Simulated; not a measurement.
# Si_Mg (+1) in a 96-atom cell of MgH2 (Pbcn)

One charge state (+1) of a substitutional impurity in MgH2 (Pbcn), run in a cell of 96 host atoms with 1 Mg taken out and 1 Si put in.

Method: plane-wave PAW DFT, PBEsol; relaxation and single points of a defect supercell at fixed charge in a uniform background.

### Step 1. The structure

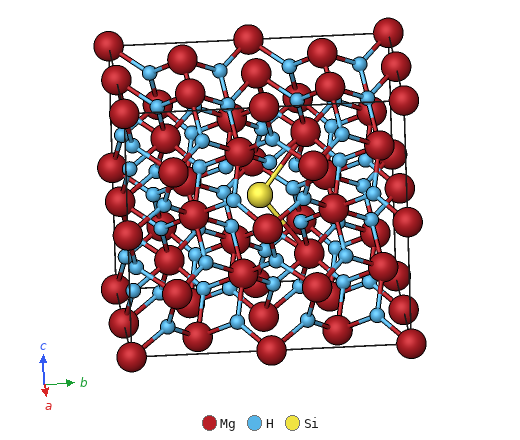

Start, viewed slightly off an axis; magnesium red, hydrogen blue, silicon yellow. Bonds to atoms that aren't drawn are left out. Some periodic images of atoms are drawn too.

The cell holds 96 atoms: 31 Mg, 64 H and 1 Si. Cell: a = 8.952 Å, b = 10.787 Å, c = 9.789 Å, α = 90.0°, β = 90.0°, γ = 90.0°. It derives from MgH2 (space group Pbcn). Nearest the centre at fractional (0.500, 0.665, 0.375): Si76 at 0.00 Å, H33 at 1.90 Å, H84 at 1.90 Å, H35 at 1.94 Å, H94 at 1.94 Å, H31 at 1.99 Å, H78 at 1.99 Å, Mg86 at 3.06 Å. The cell carries charge +1.

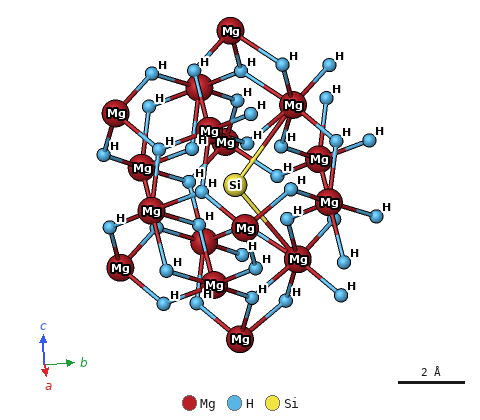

The atoms within 5 Å of the centre.

Screening for the image-charge correction: ε∞ = (4.23, 4.33, 4.34), ε0 = (11.82, 11.40, 11.83), from a response run on this crystal (DFPT, PBEsol) at that run's own cell.

The cell's shortest repeat is 9.0 Å.

The total moment is held at 1 μB.

### Step 2. Geometry, PBEsol

Random displacements of about 0.05 Å break the site symmetry at the start, so that the relaxation can reach a distorted minimum if there is one. Forces are taken at one point at (¼, ¼, ¼). The cell holds 1 electron fewer than the neutral one, with a uniform background that keeps it neutral on the whole. The electron count is odd, so at least one spin is unpaired; this run locks the moment at 1 μB.

qp1_M1.relax/input.yaml reads:

```yaml
crystal:
  lattice:
    - [8.95206302, 0.0, 0.0]
    - [0.0, 10.78733776, 0.0]
    - [0.0, 0.0, 9.78929049]
  atoms:
    - { symbol: Mg, position: [0.25, 0.41523406, 0.375] }
    - { symbol: Mg, position: [0.0, 0.33476594, 0.125] }
[... 2 atom lines left out ...]
    - { symbol: H, position: [0.36499793, 0.4469636, 0.21055013] }
[... 1 atom line left out ...]
    - { symbol: H, position: [0.38500207, 0.3030364, 0.46055013] }
[... 1 atom line left out ...]
    - { symbol: H, position: [0.36499793, 0.0530364, 0.46055013] }
[... 7 atom lines left out ...]
    - { symbol: H, position: [0.36499793, 0.4469636, 0.71055013] }
[... 2 atom lines left out ...]
    - { symbol: H, position: [0.13500207, 0.4469636, 0.53944987] }
[... 4 atom lines left out ...]
    - { symbol: Mg, position: [0.25, 0.91523406, 0.375] }
[... 1 atom line left out ...]
    - { symbol: Mg, position: [0.25, 0.58476594, 0.125] }
    - { symbol: Mg, position: [0.0, 0.66523406, 0.375] }
    - { symbol: H, position: [0.36499793, 0.9469636, 0.21055013] }
    - { symbol: H, position: [0.11499793, 0.8030364, 0.28944987] }
    - { symbol: H, position: [0.38500207, 0.8030364, 0.46055013] }
[... 1 atom line left out ...]
    - { symbol: H, position: [0.36499793, 0.5530364, 0.46055013] }
[... 1 atom line left out ...]
    - { symbol: H, position: [0.38500207, 0.6969636, 0.21055013] }
    - { symbol: H, position: [0.13500207, 0.5530364, 0.28944987] }
[... 2 atom lines left out ...]
    - { symbol: Mg, position: [0.25, 0.58476594, 0.625] }
[... 1 atom line left out ...]
    - { symbol: H, position: [0.36499793, 0.9469636, 0.71055013] }
[... 1 atom line left out ...]
    - { symbol: H, position: [0.38500207, 0.8030364, 0.96055013] }
[... 1 atom line left out ...]
    - { symbol: H, position: [0.36499793, 0.5530364, 0.96055013] }
    - { symbol: H, position: [0.11499793, 0.6969636, 0.53944987] }
    - { symbol: H, position: [0.38500207, 0.6969636, 0.71055013] }
[... 1 atom line left out ...]
    - { symbol: Mg, position: [0.75, 0.41523406, 0.375] }
    - { symbol: Mg, position: [0.5, 0.33476594, 0.125] }
[... 2 atom lines left out ...]
    - { symbol: H, position: [0.86499793, 0.4469636, 0.21055013] }
    - { symbol: H, position: [0.61499793, 0.3030364, 0.28944987] }
[... 1 atom line left out ...]
    - { symbol: H, position: [0.63500207, 0.4469636, 0.03944987] }
[... 3 atom lines left out ...]
    - { symbol: H, position: [0.63500207, 0.0530364, 0.28944987] }
[... 1 atom line left out ...]
    - { symbol: Mg, position: [0.5, 0.33476594, 0.625] }
[... 5 atom lines left out ...]
    - { symbol: H, position: [0.63500207, 0.4469636, 0.53944987] }
[... 4 atom lines left out ...]
    - { symbol: Mg, position: [0.75, 0.91523406, 0.375] }
    - { symbol: Mg, position: [0.5, 0.83476594, 0.125] }
    - { symbol: Mg, position: [0.75, 0.58476594, 0.125] }
    - { symbol: Si, position: [0.5, 0.66523406, 0.375] }
[... 1 atom line left out ...]
    - { symbol: H, position: [0.61499793, 0.8030364, 0.28944987] }
    - { symbol: H, position: [0.88500207, 0.8030364, 0.46055013] }
[... 1 atom line left out ...]
    - { symbol: H, position: [0.86499793, 0.5530364, 0.46055013] }
    - { symbol: H, position: [0.61499793, 0.6969636, 0.03944987] }
    - { symbol: H, position: [0.88500207, 0.6969636, 0.21055013] }
    - { symbol: H, position: [0.63500207, 0.5530364, 0.28944987] }
[... 1 atom line left out ...]
    - { symbol: Mg, position: [0.5, 0.83476594, 0.625] }
    - { symbol: Mg, position: [0.75, 0.58476594, 0.625] }
[... 2 atom lines left out ...]
    - { symbol: H, position: [0.61499793, 0.8030364, 0.78944987] }
[... 1 atom line left out ...]
    - { symbol: H, position: [0.63500207, 0.9469636, 0.53944987] }
[... 1 atom line left out ...]
    - { symbol: H, position: [0.61499793, 0.6969636, 0.53944987] }
[... 1 atom line left out ...]
    - { symbol: H, position: [0.63500207, 0.5530364, 0.78944987] }
  host:
    repeats: [2, 2, 2]
    atoms:
      - { symbol: Mg, position: [0.5, 0.83046813, 0.75] }
      - { symbol: Mg, position: [0.0, 0.66953187, 0.25] }
      # ... 10 more atoms of the perfect host
total_charge: 1
basis:
  ecutwfc: 420
  xc_grid: 2
hamiltonian:
  xc: pbesol
kpoints:
  mp_grid: { grid: [1, 1, 1], shift: [0.25, 0.25, 0.25] }
magnetization:
  spin_polarized: true
  initial_magnetization: 1
  spin_locking: { lock_magnetization: hard }
scf:
  occupations: { method: fixed }
  max_iter: 60
output:
  forces: true
  charged_corrections:
    epsilon: [4.23, 4.33, 4.34]
    static_epsilon: [11.82, 11.4, 11.83]
    defect_position: [0.5, 0.665234, 0.375]
relax:
  f_tol: 0.02
  max_steps: 80
  random_displacement: { amplitude: 0.05, seed: 610 }
checkpoint:
  write: "../qp1_M1.relax.run"
  compress: false
  write_wavefunctions: true
  write_every: 100000
```

Run with:

```bash
$ dft run input.yaml --threads 4 --pin off --max-ram 7536MiB --backend cpu --events-out ev --progress --plain --runs-dir out
```

Numbers of over 12 decimals in the logs are rounded to 6 here.

What it wrote:

```text
[... repeated set-up lines and file paths are left out, and long positions are rounded to six places ...]
Engine: dft, aarch64-unknown-linux-gnu
Pseudopotentials: kind: paw
Pseudopotential: Mg, paw, valence charge 10, recommended cutoff 420 eV (normal), Mg.paw
Pseudopotential: H, paw, valence charge 1, recommended cutoff 420 eV (normal), H.paw
Pseudopotential: Si, paw, valence charge 4, recommended cutoff 420 eV (normal), Si.paw
Functional definition: PBEsol
  exchange = pbesol_x
  correlation = pbesol_c
Crystal: 96 atoms, lattice volume = 945.341 Å³
Basis set: ecut = 420 eV, 18469 PW (Γ), exchange–correlation on 120×150×144 points (8 copies of the dense FFT grid, shifted against one another)
Bands: 285, of which v1, the nominal top of the filled ones, is band 189 counted from 1 (188 counted from 0)
Symmetry: 1 space group operations
k-points: 1
Non-local potential: Mg, projectors of the file, l = 0: 3, l = 1: 2, l = 2: 1
Non-local potential: H, projectors of the file, l = 0: 2, l = 1: 1
Non-local potential: Si, projectors of the file, l = 0: 2, l = 1: 2, l = 2: 2
PAW form: soft (Blöchl's): semilocal exchange-correlation on the pseudo side does not see the compensation charge
PAW frozen core: Mg, regenerated for the run's functional, and the local potential with it (the file was generated under x = pbe(κ = 0.804, μ = 0.219515), c = pbe(β = 0.066725))
PAW frozen core: Si, regenerated for the run's functional, and the local potential with it (the file was generated under x = pbe(κ = 0.804, μ = 0.219515), c = pbe(β = 0.066725))
PAW one-centre angular grid: Mg, 110 points (default); XC on 64 Gauss nodes
PAW one-centre angular grid: H, 110 points (default); XC on 64 Gauss nodes
PAW one-centre angular grid: Si, 110 points (default); XC on 64 Gauss nodes
Initial density: superposition of atomic densities (chi_scale 0.1, normalization cell, long waves kept (reshape's long-wave potential 0.10 eV rms))
Starting moments: Σ|m| = 1 μB on 96 of 96 sites
Initial wavefunctions: pseudopotential atomic-orbital guess
Functional: x = pbesol(κ = 0.804, μ = 0.123457), c = pbesol(β = 0.046)
SCF iter   1: F=—  HF=-60932.695666 eV  |F-HF|=—  |Δ(HF+E_count)|=         —  Δρ=3.85e-2 (↑3.83e-2 ↓3.85e-2)  dr2=5.29e1  dr2_m=4.72e-2  M=1.000 μB ∫|m|=1.024 μB  β_m=0.30  ethr=3.10e-3  ⟨swp⟩=5.0  Hψ=1723  notcnv=0  defer=182
preconditioner: auto → Resta (q_TF=auto, 2.341 Å⁻¹)  ε∞=2.5  [insulator: Δε(μ)=1.836 eV  Ē_g=11.262 eV  n_scr=208 (ndim 8)  ℏωp=13.7 eV  f_vac=0.000  ε∞_Penn≈2.5]
spin=Collinear: Resta preconditioning applied to the charge; magnetization (m = ρ↑ − ρ↓) channel mixes plain (no charge-response kernel on spin).
SCF iter   2: F=—  HF=-60922.556240 eV  |F-HF|=—  |Δ(HF+E_count)|=    1.01e1  Δρ=2.58e-2 (↑2.57e-2 ↓2.58e-2)  dr2=2.43e1  dr2_m=2.50e-2  M=1.000 μB ∫|m|=1.017 μB  β_m=0.61  ethr=3.10e-3  ⟨swp⟩=2.0  Hψ=596  notcnv=0  defer=185
SCF iter   3: F=—  HF=-60914.225245 eV  |F-HF|=—  |Δ(HF+E_count)|=    8.33e0  Δρ=2.54e-3 (↑2.54e-3 ↓2.54e-3)  dr2=1.77e-1  dr2_m=2.38e-4  M=1.000 μB ∫|m|=1.035 μB  β_m=0.71  ethr=3.10e-3  ⟨swp⟩=3.0  Hψ=726  notcnv=0  defer=187
SCF iter   4: F=—  HF=-60914.276542 eV  |F-HF|=—  |Δ(HF+E_count)|=   5.13e-2  Δρ=7.27e-4 (↑7.23e-4 ↓7.27e-4)  dr2=1.68e-2  dr2_m=2.62e-5  M=1.000 μB ∫|m|=1.040 μB  β_m=0.75  ethr=4.68e-5  ⟨swp⟩=3.0  Hψ=708  notcnv=0  defer=189
SCF iter   5: F=—  HF=-60914.281442 eV  |F-HF|=—  |Δ(HF+E_count)|=   4.90e-3  Δρ=2.27e-4 (↑2.25e-4 ↓2.27e-4)  dr2=1.24e-3  dr2_m=3.31e-6  M=1.000 μB ∫|m|=1.042 μB  β_m=0.80  ethr=4.45e-6  ⟨swp⟩=4.0  Hψ=525  notcnv=0  defer=189
SCF iter   6: F=—  HF=-60914.282232 eV  |F-HF|=—  |Δ(HF+E_count)|=   7.90e-4  Δρ=2.57e-5 (↑2.57e-5 ↓2.54e-5)  dr2=2.76e-5  dr2_m=1.49e-7  M=1.000 μB ∫|m|=1.043 μB  β_m=0.90  ethr=3.29e-7  ⟨swp⟩=2.0  Hψ=703  notcnv=0  defer=189
SCF iter   7: F=-60914.282261 eV  HF=-60914.282261 eV  |F-HF|=5.37e-9  |Δ(HF+E_count)|=   2.81e-5  Δρ=6.20e-6 (↑6.10e-6 ↓6.20e-6)  dr2=2.44e-6  dr2_m=8.67e-9  M=1.000 μB ∫|m|=1.043 μB  ethr=2.65e-9  ⟨swp⟩=4.0  Hψ=1449  notcnv=0
SCF 1 converged in 7 iterations: F = -60914.282261 eV  dr2 = 2.44e-6
  greatest PAW one-centre occupation: 1.000 electrons in one spin orbital (limit 2), on the Mg atom at site 37 (counted from 0), in its partial waves of l = 0
relax step   1: F+E_penalty+E_count = -60914.28226055 eV  Δ(F+E_penalty+E_count) = +0.000e0 eV  max|allowed force component| = 9.610e-1 eV/Å  Δτ_max = 0.0000 Å  (7 SCF iters, dr2 threshold 1.00e-5 eV, accepted)
[... the SCF cycles and remarks between the steps are left out from here to the last step ...]
relax step   2: F+E_penalty+E_count = -60915.92738271 eV  Δ(F+E_penalty+E_count) = -1.645e0 eV  max|allowed force component| = 4.164e-1 eV/Å  Δτ_max = 0.1949 Å  (6 SCF iters, dr2 threshold 5.77e-5 eV, accepted)
relax step   3: F+E_penalty+E_count = -60916.10761273 eV  Δ(F+E_penalty+E_count) = -1.802e-1 eV  max|allowed force component| = 1.476e-1 eV/Å  Δτ_max = 0.1569 Å  (6 SCF iters, dr2 threshold 1.08e-5 eV, accepted)
relax step   4: F+E_penalty+E_count = -60916.14899116 eV  Δ(F+E_penalty+E_count) = -4.138e-2 eV  max|allowed force component| = 3.773e-2 eV/Å  Δτ_max = 0.0522 Å  (5 SCF iters, dr2 threshold 2.74e-6 eV, accepted)
SCF iter   1: F=—  HF=-60916.151058 eV  |F-HF|=—  |Δ(HF+E_count)|=         —  Δρ=2.56e-4 (↑2.53e-4 ↓2.56e-4)  dr2=1.98e-3  dr2_m=3.04e-6  M=1.000 μB ∫|m|=1.062 μB  β_m=0.30  ethr=5.74e-6  ⟨swp⟩=5.0  Hψ=852  notcnv=0  defer=189
SCF iter   2: F=—  HF=-60916.150801 eV  |F-HF|=—  |Δ(HF+E_count)|=   2.57e-4  Δρ=1.84e-4 (↑1.81e-4 ↓1.84e-4)  dr2=1.03e-3  dr2_m=1.63e-6  M=1.000 μB ∫|m|=1.062 μB  β_m=0.65  ethr=5.26e-7  ⟨swp⟩=1.0  Hψ=586  notcnv=0  defer=188
SCF iter   3: F=—  HF=-60916.150529 eV  |F-HF|=—  |Δ(HF+E_count)|=   2.72e-4  Δρ=1.09e-5 (↑1.09e-5 ↓1.05e-5)  dr2=4.46e-6  dr2_m=3.40e-8  M=1.000 μB ∫|m|=1.062 μB  β_m=0.75  ethr=2.72e-7  ⟨swp⟩=2.0  Hψ=516  notcnv=0  defer=184
SCF iter   4: F=—  HF=-60916.150380 eV  |F-HF|=—  |Δ(HF+E_count)|=   1.49e-4  Δρ=3.51e-6 (↑3.51e-6 ↓3.42e-6)  dr2=3.73e-7  dr2_m=3.78e-9  M=1.000 μB ∫|m|=1.062 μB  β_m=0.87  ethr=1.18e-9  ⟨swp⟩=2.0  Hψ=702  notcnv=0  defer=183
SCF iter   5: F=-60916.150380 eV  HF=-60916.150380 eV  |F-HF|=5.89e-10  |Δ(HF+E_count)|=   1.24e-7  Δρ=5.17e-7 (↑5.17e-7 ↓5.09e-7)  dr2=1.23e-8  dr2_m=1.16e-10  M=1.000 μB ∫|m|=1.062 μB  ethr=2.65e-11  ⟨swp⟩=4.0  Hψ=1398  notcnv=0
SCF 5 converged in 5 iterations: F = -60916.150380 eV  dr2 = 1.23e-8
relax step   5: F+E_penalty+E_count = -60916.15037988 eV  Δ(F+E_penalty+E_count) = -1.389e-3 eV  max|allowed force component| = 4.256e-3 eV/Å  Δτ_max = 0.0095 Å  (5 SCF iters, accepted)
NSCF: frozen V_eff on 1 k-points
the band table was solved once a step of the walk had ended and its energy, with any forces and stress, was formed, with the checks that follow a solve (2711 applications of the Hamiltonian). They found nothing against the state; [...]
SCF converged after 5 iterations
Magnetization: 1.0000 μB (189.0000 up, 188.0000 down)
Absolute magnetization: 1.0616 μB (∫|ρ↑−ρ↓|, with the PAW one-centre terms)
Spin contamination: 0.0011 ħ² per cell (⟨S²⟩ above its minimum at these occupations)
Per-site moments (μB) at R_I (Å): [(0.00164111, 0.775555), (0.00173745, 0.785437), (0.000604706, 0.782445), [... 93 left out ...]
Free energy (F): -60916.150380 eV
Harris-Foulkes:  -60916.150380 eV  (|F-HF|=5.89e-10)
Internal energy: -60916.150380 eV  (E = F + TS)
E sigma→0 (E₀):  -60916.150380 eV
Fermi energy:    5.050855 (↑ 5.050855, ↓ 2.081201) eV
--- Per-component energies (eV) ---
  E_band       = -11505.164936
  E_kinetic    = 3265.093721
  E_local      = -53195.414036  (includes V_loc(G=0)·N_el)
  E_nonlocal   = 3083.388657
  E_hartree    = 19072.671202
  E_xc         = -1512.873278
  E_vxc        = -1942.114308  (∫ρ·V_xc dr)
  E_paw        = -9241.615597  (= ΣΔE_a)
  E_vpaw       = -861.381888  (= ΣTr[D̂ρ^β])
  E_aug_tail   = -0.078721  (compensation charges beyond the density's cutoff)
  E_ewald      = -22389.178618
  E_core_change = 1.856291  (= ΣΔE_core)
  E_smearing   = -0.000000  (= −TS)
  E_closure    = -0.000000  (closes the sum)
  E_deformation_potential = 10.356348  (in the stress; not in F)
  Σ components = -60916.150380   (vs F -60916.150380, Δ=0.00e0)
--- Forces (eV/Å), atoms counted from 1 ---
  atom   1  Mg    -0.00104718    -0.00259673    -0.00044966
  atom   2  Mg     0.00146925    -0.00254686     0.00173556
  [... 28 atoms left out ...]
  atom  31  H      0.00267122     0.00347198    -0.00109562
  [... 1 atom left out ...]
  atom  33  H     -0.00364371     0.00179811    -0.00071913
  [... 1 atom left out ...]
  atom  35  H      0.00116068     0.00020073     0.00406871
  [... 32 atoms left out ...]
  atom  68  H     -0.00090605     0.00166191     0.00229604
  [... 5 atoms left out ...]
  atom  74  Mg    -0.00091121    -0.00086460     0.00269849
  [... 1 atom left out ...]
  atom  76  Si     0.00097600    -0.00302428    -0.00051116
  [... 1 atom left out ...]
  atom  78  H     -0.00085124     0.00215859     0.00141139
  [... 5 atoms left out ...]
  atom  84  H      0.00136231    -0.00081042    -0.00070085
  [... 1 atom left out ...]
  atom  86  Mg    -0.00103752     0.00106798    -0.00370512
  [... 7 atoms left out ...]
  atom  94  H     -0.00285080     0.00110450    -0.00358233
  [... 2 atoms left out ...]
  max |Σ_I F_I| component: 1.68e-5 eV/Å
--- Charged-cell corrections in eV (Makov–Payne, q = +1.000 e, ε = [11.820, 11.400, 11.830]) ---
  F (periodic)     = -60916.150380  (uncorrected; the corrections below are reported, never added to it)
  E_corr1          = +0.176251  (monopole, q²α_M/2ε̄L, of the cell on which ε is isotropic)
  F Makov-Payne    = -60915.974129  (F + E_corr1; no measured alignment; for a localised charge, not one spread in a band: unchecked)
  no potential alignment in this run, which stands beside a crystal: run the host's input off dft write-host-input, and read the two finished runs by dft place-levels (neither reads a slab, a wire or a sheet, whose cell leaves a vacuum)
--- Band table (eV) ---
  k-point 0 ↑: bands = ["-71.3229", "-71.3073", "-71.1977", "-71.1771", [... 277 left out ...] "13.1503", "13.2464", "13.2943", "13.3695"]
  k-point 0 ↓: bands = ["-71.3176", "-71.3008", "-71.1951", "-71.1738", [... 277 left out ...] "13.1859", "13.2911", "13.3316", "13.4004"]
--- Relaxed structure (5 steps of the walk, 5 accepted, 0 SCFs on fresh bases) ---
  F+E_penalty+E_count = -60916.15037988 eV   max|allowed force component| = 4.256e-3 eV/Å
  atoms:
    - { symbol: Mg, position: [0.248830, 0.410498, 0.372149] }
    - { symbol: Mg, position: [-0.004091, 0.335288, 0.124462] }
    [... 28 atoms left out ...]
    - { symbol: H, position: [0.394263, 0.791458, 0.448245] }
    [... 1 atom left out ...]
    - { symbol: H, position: [0.386501, 0.573819, 0.449025] }
    [... 1 atom left out ...]
    - { symbol: H, position: [0.397775, 0.689378, 0.231672] }
    [... 32 atoms left out ...]
    - { symbol: H, position: [0.633765, 0.447350, 0.538743] }
    [... 5 atoms left out ...]
    - { symbol: Mg, position: [0.498796, 0.839116, 0.120222] }
    [... 1 atom left out ...]
    - { symbol: Si, position: [0.499608, 0.677036, 0.375609] }
    [... 1 atom left out ...]
    - { symbol: H, position: [0.603564, 0.792178, 0.302638] }
    [... 5 atoms left out ...]
    - { symbol: H, position: [0.614434, 0.574611, 0.302731] }
    [... 1 atom left out ...]
    - { symbol: Mg, position: [0.499694, 0.838987, 0.630524] }
    [... 7 atoms left out ...]
    - { symbol: H, position: [0.601448, 0.689236, 0.519376] }
    [... 2 atoms left out ...]
```

The job ended after 1.7 min (4 threads of Arm Neoverse V1, shared host; peak memory 2.9 GiB).

Step by step:

| step | energy less that of the first step (eV) | largest force component (eV/Å) |
| --- | --- | --- |
| 1 | 0.0000 | 0.9610 |
| 2 | -1.6451 | 0.4164 |
| 3 | -1.8254 | 0.1476 |
| 4 | -1.8667 | 0.0377 |
| 5 | -1.8681 | 0.0043 |

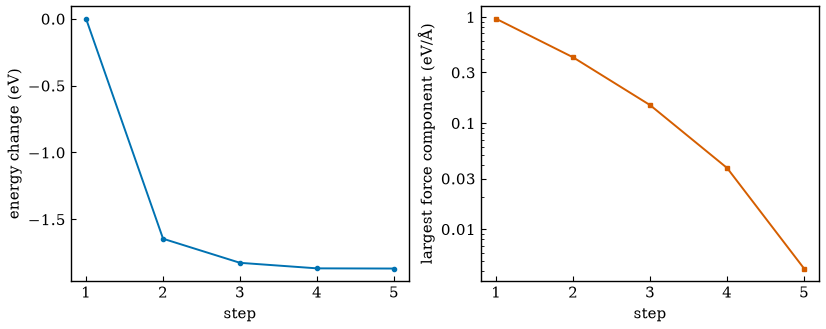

Energy and largest force along the relaxation.

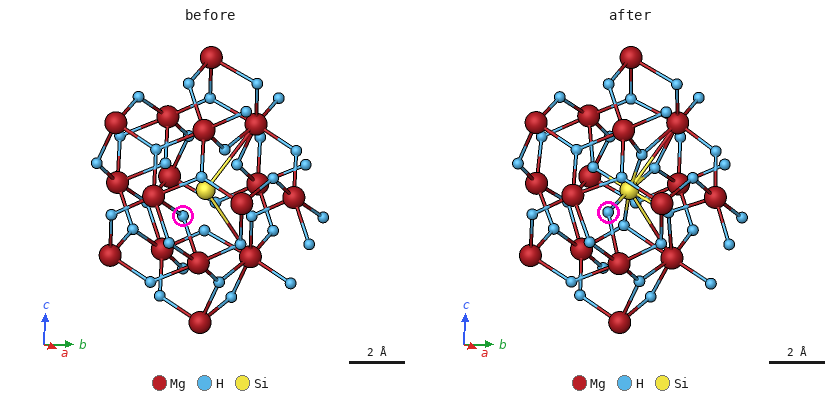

Before and after: the atoms that start within 5 Å of the centre. H84, which moves most, is ringed if it is among them.

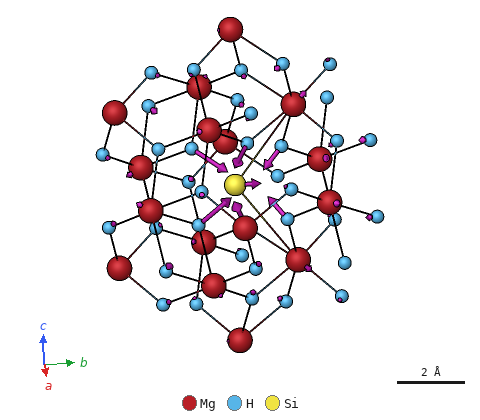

Displacements in the relaxation from the typed sites near the centre, exaggerated, the mean shift taken out; the longest in the cell stands for 0.32 Å.

The atoms that moved most (Å, from the sites as typed, ahead of the random displacement, the mean shift of all atoms taken out):

| atom | dx | dy | dz | length |
| --- | --- | --- | --- | --- |
| H84 | -0.180 | 0.236 | 0.127 | 0.322 |
| H33 | 0.197 | 0.227 | -0.116 | 0.322 |
| H35 | 0.119 | -0.079 | 0.203 | 0.248 |
| H94 | -0.117 | -0.081 | -0.200 | 0.245 |
| H78 | -0.098 | -0.114 | 0.126 | 0.196 |
| H31 | 0.087 | -0.122 | -0.124 | 0.195 |
| Si76 | 0.001 | 0.130 | 0.003 | 0.130 |
| Mg74 | -0.006 | 0.050 | -0.050 | 0.071 |

The largest force component ends at 0.0043 eV/Å, within the tolerance of 0.02 eV/Å. The energy fell by 1.87 eV, counted from the randomly displaced start.

Neighbours of Si76 at the end:

| atom | distance (Å) |
| --- | --- |
| H33 | 1.668 |
| H84 | 1.669 |
| H94 | 1.682 |
| H35 | 1.683 |
| H31 | 1.708 |
| H78 | 1.709 |
| Mg86 | 3.046 |
| Mg74 | 3.051 |

(Continued in part 2 of 2.)

[Logs are printed without paths, hosts, clocks, repeated set-up lines and the standing remarks that a program may print on its own settings, such as how far it seeks lower states.]

[Hosts, paths, dates, database ids (printed as entryN), source tags and the programs' standing remarks are cut or masked in the printed files.]

[A defect's name tells the site on which it was built; relaxed atoms can leave that site.]

[For some hosts the program warned that the k-mesh of the response run may be too coarse for force constants and the static dielectric constant; such warnings are not shown here.]
